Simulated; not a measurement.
# LiBe: one candidate structure

Aim: relax LiBe from this start, structure listed in a database for this formula (P2_1/m, No. 11), and see where it ends.

Computed with an electronic-structure code (DFT PBE, scalar-relativistic, plane waves, PAW, unless a step's input says otherwise).

## Step 1: The system as given

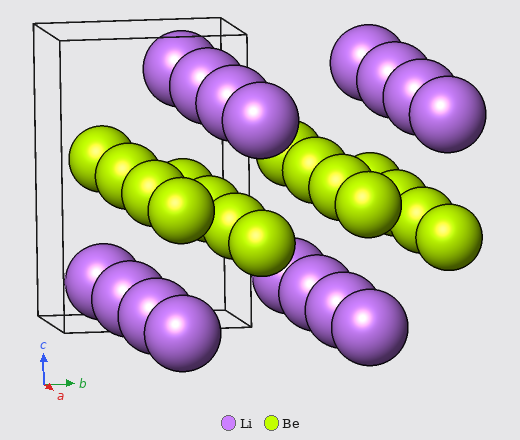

Start, viewed slightly off an axis; lithium purple, beryllium green. 4×2×1 cells are drawn.

Structure file:

```
CELL_PARAMETERS angstrom
2.29599 0.00000 0.00000
0.00000 3.61277 0.00000
-0.40174 0.00000 5.51353
ATOMIC_POSITIONS crystal
Li 0.73685 0.25000 0.15486
Li 0.26315 0.75000 0.84514
Be 0.75642 0.25000 0.57617
Be 0.24358 0.75000 0.42383
```

## Step 2: Probe: one point at the start

Contents of input.yaml:

```yaml
crystal:
  lattice:
    - [2.2959861536, 0.0, 0.0]
    - [0.0, 3.61277298, 0.0]
    - [-0.4017425219, 0.0, 5.5135259934]
  atoms:
    - { symbol: Li, position: [0.73684756, 0.25, 0.15485774] }
    - { symbol: Li, position: [0.26315244, 0.75, 0.84514226] }
    - { symbol: Be, position: [0.75641808, 0.25, 0.57617164] }
    - { symbol: Be, position: [0.24358192, 0.75, 0.42382836] }
basis:
  ecutwfc: 420
kpoints:
  mp_grid: { grid: [8, 6, 4] }
hamiltonian:
  xc: pbe
scf:
  occupations: { method: gaussian, width: 0.1 }
  lower_state_search: "off"
output:
  forces: true
  stress: true
  eigenvalues: true
```

Started as:

```sh
$ dft run input.yaml --threads 1 --pin off --max-ram 2560MiB --backend cpu --events-out ev --progress --plain --runs-dir out
```

Standard output (excerpt; [...] marks lines left out):

```text
[...]
SCF converged after 6 iterations
Free energy (F): -594.257460 eV
[...]
E sigma→0 (E₀):  -594.254540 eV
Entropy (-TS):   -0.005839 eV (-1.460 meV/atom)
Fermi energy:    3.717602 eV
[...]
--- Forces (eV/Å), atoms counted from 1 ---
  atom   1  Li     0.01330875    -0.00000000    -0.00660132
  atom   2  Li    -0.01330875     0.00000000     0.00660132
  atom   3  Be     0.00090319    -0.00000000     0.04133412
  atom   4  Be    -0.00090319     0.00000000    -0.04133412
[...]
--- Stress (GPa, compression-positive) ---
       -2.146350       0.000000       0.356427
        0.000000       1.249421       0.000000
        0.356427       0.000000       0.484694
  P = ⅓ Tr σ = -0.1374 GPa (-1.374 kbar)
--- Band table (eV; the first three rows and the last of 72) ---
  k-point 0: bands = ["-42.2219", "-42.1786", "-3.6577", "0.8682", "1.7570", "3.1543", "8.2637", "9.5969", "9.8577"]
[...]
```

Wall time 1.8 s (1 thread of Arm Neoverse V1, shared host); peak memory 0.3 GiB.

Read-out: pressure -0.1 GPa, largest force 0.04 eV/Å, gap on this mesh none (metal). By this gap the next run takes a mesh of 20×12×8.

(Continued in part 2 of 4.)
